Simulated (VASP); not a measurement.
**Single-point calculation of TiAl**

The run: single-point calculation of TiAl (P1, 2 atoms in the cell). Method and program: Kohn-Sham DFT of a periodic cell, PBE, VASP PAW PBE potentials, recommended, no spin polarisation (VASP 6.6.1).

The structure derives from an entry of the Crystallography Open Database. It belongs to a series of runs on one base structure; here: grid = ENCUT=520 k=17x17x12 ISMEAR=1 SIGMA=0.2 PREC=Accurate EDIFF=1e-06 LREAL=Auto ADDGRID=False LASPH=True; atoms moved at random by about 0.1 A.

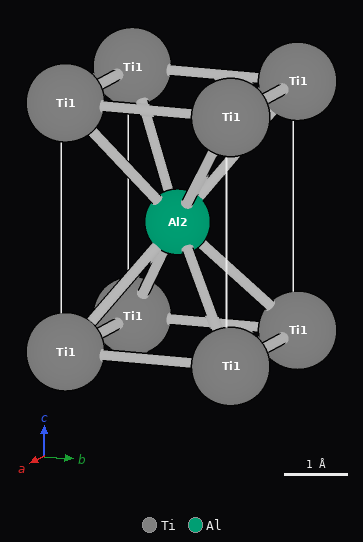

Figure 1. The input geometry (ball-and-stick view of the cell of the calculation, seen slightly off an axis; atoms are numbered from 1 in the order of the input).

**INCAR**
```
SYSTEM = TiAl
PREC = Accurate ; ENCUT = 520
EDIFF = 1E-6 ; ISMEAR = 1
SIGMA = 0.2 ; LREAL = Auto
LASPH = .True. ; NELM = 100
ALGO = Normal ; ISIF = 2
LWAVE = .False. ; LCHARG = .False.
GGA = PE ; NBANDS = 14
ADDGRID = .False.
```

**KPOINTS**
```
regular mesh
0
Gamma
  17 17 12
  0 0 0
```

**POSCAR**
```
TiAl
1.0
    2.8373000000      0.0000000000      0.0000000000
    0.0000000000      2.8373000000      0.0000000000
    0.0000000000      0.0000000000      4.0591000000
Ti Al
1 1
Direct
   -0.0016330000      0.0248400000      0.0119140000
    0.4748130000      0.4916530000      0.4854230000
```

Run on 1 thread of Intel Xeon (Sapphire Rapids), 192 GiB of memory available, shared host.

Run as:
```bash
cat potpaw_PBE.64/Ti_sv/POTCAR potpaw_PBE.64/Al/POTCAR > POTCAR
mpirun -np 1 vasp_std > vasp.out
```

**OSZICAR**
```
N       E                     dE             d eps       ncg     rms          rms(c)
DAV:   1     0.983712937351E+02    0.98371E+02   -0.68401E+03 48616   0.110E+03
DAV:   2    -0.778406158437E+01   -0.10616E+03   -0.10181E+03 50116   0.306E+02
DAV:   3    -0.137741657681E+02   -0.59901E+01   -0.58473E+01 76000   0.666E+01
DAV:   4    -0.139418188811E+02   -0.16765E+00   -0.16715E+00 54500   0.101E+01
DAV:   5    -0.139484743983E+02   -0.66555E-02   -0.66534E-02 73516   0.189E+00    0.966E+00
DAV:   6    -0.125084944315E+02    0.14400E+01   -0.57502E+00 56958   0.305E+01    0.345E+00
DAV:   7    -0.123443740757E+02    0.16412E+00   -0.65613E-01 53884   0.981E+00    0.195E+00
DAV:   8    -0.123325119015E+02    0.11862E-01   -0.11768E-01 61222   0.396E+00    0.687E-01
DAV:   9    -0.123285832634E+02    0.39286E-02   -0.28219E-02 55330   0.243E+00    0.283E-01
DAV:  10    -0.123281201550E+02    0.46311E-03   -0.27598E-03 57268   0.660E-01    0.498E-02
DAV:  11    -0.123281357252E+02   -0.15570E-04   -0.34016E-04 62872   0.162E-01    0.525E-02
DAV:  12    -0.123281350299E+02    0.69529E-06   -0.35976E-05 56500   0.738E-02    0.154E-02
DAV:  13    -0.123281335840E+02    0.14459E-05   -0.47442E-06 57052   0.324E-02    0.343E-03
DAV:  14    -0.123281338393E+02   -0.25530E-06   -0.25421E-07 27818   0.548E-03
   1 F= -.12328134E+02 E0= -.12328225E+02  d E =0.273576E-03
```

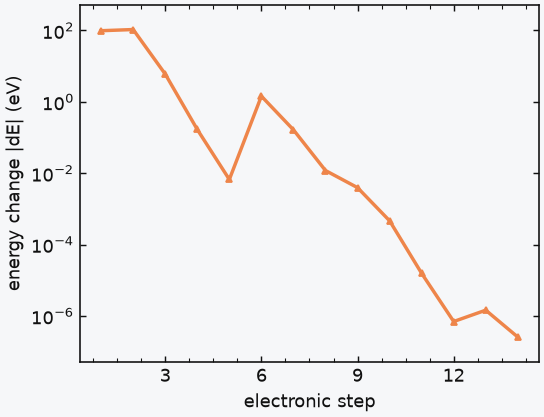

Figure 2. Convergence of the self-consistent field: energy change |dE| against the electronic step. It takes 14 electronic steps. The density is held fixed in the first few steps, and dE rises again when its update begins.

**Parts of OUTCAR**
```
SYSTEM = TiAl
   PREC = Accurate
   ENCUT = 520
   EDIFF = 1E-6
   ISMEAR = 1
   LREAL = Auto
   LASPH = .True.
   NELM = 100
   ISIF = 2
   GGA = PE

 Found   1735 irreducible k-points:

 Following reciprocal coordinates:
            Coordinates               Weight
  0.000000  0.000000  0.000000      1.000000
  0.058824  0.000000  0.000000      2.000000
  0.000000  0.058824  0.000000      2.000000
  0.117647  0.000000  0.000000      2.000000
  0.000000  0.117647  0.000000      2.000000
  0.176471  0.000000  0.000000      2.000000
   k-points           NKPTS =   1735   k-points in BZ     NKDIM =   1735   number of bands    NBANDS=     14
   number of dos      NEDOS =    301   number of ions     NIONS =      2
   total plane-waves  NPLWV =  17280
   dimension x,y,z NGX =    24 NGY =   24 NGZ =   30
   dimension x,y,z NGXF=    48 NGYF=   48 NGZF=   60
   ions per type =               1   1
   NGX,Y,Z   is equivalent  to a cutoff of  14.06, 14.06, 12.29 a.u.
   NGXF,Y,Z  is equivalent  to a cutoff of  28.12, 28.12, 24.57 a.u.
 SYSTEM =  TiAl
   PREC   = accura    normal or accurate (medium, high low for compatibility)
   ISTART =      0    job   : 0-new  1-cont  2-samecut
   ICHARG =      2    charge: 1-file 2-atom 10-const
   ISPIN  =      1    spin polarized calculation?
   LNONCOLLINEAR =      F non collinear calculations
   LSORBIT =      F    spin-orbit coupling
   LASPH  =      T    aspherical Exc in radial PAW
   ENCUT  =  520.0 eV  38.22 Ry    6.18 a.u.   5.28  5.28  7.55*2*pi/ulx,y,z
   NELM   =    100;   NELMIN=  2; NELMDL= -5     # of ELM steps
   EDIFF  = 0.1E-05   stopping-criterion for ELM
   LREAL  =      T    real-space projection
   EDIFFG = 0.1E-04   stopping-criterion for IOM
   NSW    =      0    number of steps for IOM
   IBRION =     -1    ionic relax: 0-MD 1-quasi-New 2-CG
   NFREE  =      0    steps in history (QN), initial steepest desc. (CG)
   ISIF   =      2    stress and relaxation
   ISYM   =      2    0-nonsym 1-usesym 2-fastsym
   POTIM  = 0.5000    time-step for ionic-motion
   TEBEG  =    0.0;   TEEND  =   0.0 temperature during run
   PSTRESS=    0.0 pullay stress
   NELECT =      15.0000    total number of electrons
   NUPDOWN=      -1.0000    fix difference up-down
   EMIN   =  10.00;   EMAX   =-10.00  energy-range for DOS
   EFERMI =   0.00;   METHOD = LEGACY
   ISMEAR =     1;   SIGMA  =   0.20  broadening in eV -4-tet -1-fermi 0-gaus
   EFERMI_NEDOS =   21; number of points for ismear=-14 and -15
   IALGO  =     38    algorithm
   IMIX   =      4    mixing-type and parameters
     AMIX     =   0.40;   BMIX     =  1.00
     AMIX_MAG =   1.60;   BMIX_MAG =  1.00
  volume/ion in A,a.u.               =      16.34       110.26
  Fermi-wavevector in a.u.,A,eV,Ry     =   1.262870  2.386477 21.699109  1.594840
  Thomas-Fermi vector in A             =   2.396256
   LORBIT       =      0    0 simple, 1 ext, 2 COOP (PROOUT), +10 PAW based schemes
   GGA     = PE    functional components
   LHFCALC =     F    Hartree Fock is set to
   AEXX    =    0.0000 exact exchange contribution
   IVDW    =     0    specifies the selected vdW correction
   LEPSILON=     F    determine dielectric tensor
   LRPA    =     F    only Hartree local field effects (RPA)
 non-spin polarized calculation
 Methfessel and Paxton  Order N= 1 SIGMA  =   0.20
  energy-cutoff  :      520.00
  volume of cell :       32.68
 maximum number of plane-waves:       896
 NGX is ok and might be reduce to    24
   NGX = 11   NGY = 11   NGZ = 15

 number of electron      14.9999998 magnetization

 Free energy of the ion-electron system (eV)
  ---------------------------------------------------
  ext. energy  EPLUGINS =         0.00000000
  ---------------------------------------------------
  free energy    TOTEN  =       -12.32813384 eV

  energy without entropy =      -12.32840742  energy(sigma->0) =      -12.32822503

 E-fermi :   8.2409     XC(G=0): -11.0002     alpha+bet :-16.1084

 val. band max:        8.2404883329   @ k =   0.1765   0.4118   0.5000
 cond. band min:       8.2412267492   @ k =  -0.3529  -0.4706  -0.0833
 fundamental gap:      0.0007384162
 Fermi energy:         8.2408520144

 k-point     1 :       0.0000    0.0000    0.0000
  band No.  band energies     occupation
      1     -48.3946      2.00000
      2     -24.7892      2.00000
      3     -24.3600      2.00000
      4     -24.3600      2.00000
      5      -0.7476      2.00000
      6       6.3817      2.00000
      7       7.4037      2.00000
      8       7.9967      2.07091
      9      10.3582     -0.00000
     10      10.3654     -0.00000
     11      11.4878     -0.00000
     12      14.4009      0.00000
     13      16.4578      0.00000
     14      16.5447      0.00000

 k-point     2 :       0.0588    0.0000    0.0000
  band No.  band energies     occupation
      1     -48.3927      2.00000
      2     -24.7874      2.00000
      3     -24.3758      2.00000
      4     -24.3586      2.00000
      5      -0.6800      2.00000
      6       6.4361      2.00000
      7       7.4287      2.00000
      8       7.9312      2.05092
      9      10.3655     -0.00000
     10      10.4505     -0.00000
     11      11.4203     -0.00000
     12      14.3895      0.00000
     13      15.4852      0.00000
     14      16.6279      0.00000

 k-point     3 :       0.0000    0.0588    0.0000
  band No.  band energies     occupation
      1     -48.3927      2.00000
      2     -24.7874      2.00000
      3     -24.3758      2.00000
      4     -24.3587      2.00000
      5      -0.6801      2.00000
      6       6.4361      2.00000
      7       7.4286      2.00000
      8       7.9317      2.05117
      9      10.3648     -0.00000
     10      10.4506     -0.00000
     11      11.4203     -0.00000
     12      14.3863      0.00000
     13      15.4998      0.00000
     14      16.6075      0.00000

 k-point     4 :       0.1176    0.0000    0.0000
  band No.  band energies     occupation
      1     -48.3874      2.00000
      2     -24.7821      2.00000
      3     -24.4208      2.00000
      4     -24.3548      2.00000
      5      -0.4785      2.00000
      6       6.5889      2.00000
      7       7.4875      2.00000
      8       7.7602      2.00353
      9      10.3971     -0.00000
     10      10.6750     -0.00000
     11      11.2365     -0.00000
     12      14.0316      0.00000
     13      14.5036      0.00000
     14      16.8794      0.00000

 k-point     5 :       0.0000    0.1176    0.0000
  band No.  band energies     occupation
      1     -48.3874      2.00000
      2     -24.7821      2.00000
      3     -24.4207      2.00000
      4     -24.3548      2.00000
      5      -0.4786      2.00000
      6       6.5888      2.00000
      7       7.4874      2.00000
      8       7.7620      2.00367
      9      10.3963     -0.00000
     10      10.6737     -0.00000
     11      11.2365     -0.00000
     12      14.0194      0.00000
     13      14.5239      0.00000
     14      16.8598      0.00000

 k-point     6 :       0.1765    0.0000    0.0000
  band No.  band energies     occupation
      1     -48.3794      2.00000
      2     -24.7740      2.00000
      3     -24.4886      2.00000
      4     -24.3489      2.00000
      5      -0.1467      2.00000
      6       6.8071      2.00000
      7       7.4920      2.00000
      8       7.5677      2.00002
      9      10.4457     -0.00000
     10      10.9744     -0.00000
     11      11.0077     -0.00000
     12      12.8910      0.00000
     13      14.4282      0.00000
     14      17.2665      0.00000

 [... further k-points ...]

------------------------ aborting loop because EDIFF is reached ----------------------------------------

  FORCE on cell =-STRESS in cart. coord.  units (eV):
  Direction    XX          YY          ZZ          XY          YZ          ZX
  --------------------------------------------------------------------------------------
  -------------------------------------------------------------------------------------
  Total       -0.0627446     -0.0761885      0.1917074      0.0446998      0.1621961      0.1213024
  in kB       -3.0764288     -3.7355938      9.3995981      2.1916753      7.9526295      5.9475722
  external PRESSURE =       0.8625252 kB  Pullay stress =       0.0000000 kB

 VOLUME and BASIS-vectors are now :
 -----------------------------------------------------------------------------
  energy-cutoff  :      520.00
  volume of cell :       32.68
      direct lattice vectors                 reciprocal lattice vectors
     2.837300000  0.000000000  0.000000000     0.352447750  0.000000000  0.000000000
     0.000000000  2.837300000  0.000000000     0.000000000  0.352447750  0.000000000
     0.000000000  0.000000000  4.059100000     0.000000000  0.000000000  0.246360031

 POSITION                                       TOTAL-FORCE (eV/Angst)
 -----------------------------------------------------------------------------------
      2.83267      0.07048      0.04836        -0.300214     -0.423072     -0.623396
      1.34719      1.39497      1.97038         0.300214      0.423072      0.623396
 -----------------------------------------------------------------------------------
    total drift:                               -0.000146      0.004113      0.012491

  FREE ENERGIE OF THE ION-ELECTRON SYSTEM (eV)
  ---------------------------------------------------
  free  energy   TOTEN  =       -12.3281338393 eV

  energy  without entropy=      -12.3284074156  energy(sigma->0) =      -12.32822503
```

**CONTCAR**
```
TiAl
   1.00000000000000
     2.8372999999999999    0.0000000000000000    0.0000000000000000
     0.0000000000000000    2.8372999999999999    0.0000000000000000
     0.0000000000000000    0.0000000000000000    4.0590999999999999
  Ti              Al
     1     1
Direct
     0.9983670000000018    0.0248399999999975    0.0119139999999973
     0.4748129999999975    0.4916529999999995    0.4854229999999973

  0.00000000E+00  0.00000000E+00  0.00000000E+00
  0.00000000E+00  0.00000000E+00  0.00000000E+00
```

**Results in brief**

```json
{"quantity": "outcome", "value": "converged"}
{"quantity": "space group (tolerance 0.01 Å)", "value": "P1 (1)"}
{"quantity": "electrons treated", "value": "15"}
{"quantity": "free energy", "value": "−12.3281 eV"}
{"quantity": "Fermi energy", "value": "8.241 eV"}
{"quantity": "gap on the k-point mesh", "value": "none (metallic)"}
{"quantity": "pressure", "value": "0.09 GPa"}
{"quantity": "largest force (length of the vector)", "value": "0.811 eV/Å"}
{"quantity": "wall time", "value": "8.8 min"}
{"quantity": "peak memory", "value": "0.54 GiB"}
```

**Remarks**

Settings chosen away from the usual ones: grid = ENCUT=520 k=17x17x12 ISMEAR=1 SIGMA=0.2 PREC=Accurate EDIFF=1e-06 LREAL=Auto ADDGRID=False LASPH=True; atoms moved at random by about 0.1 A. The settings depart from the standard set-up of this series, which can bear on the numbers.
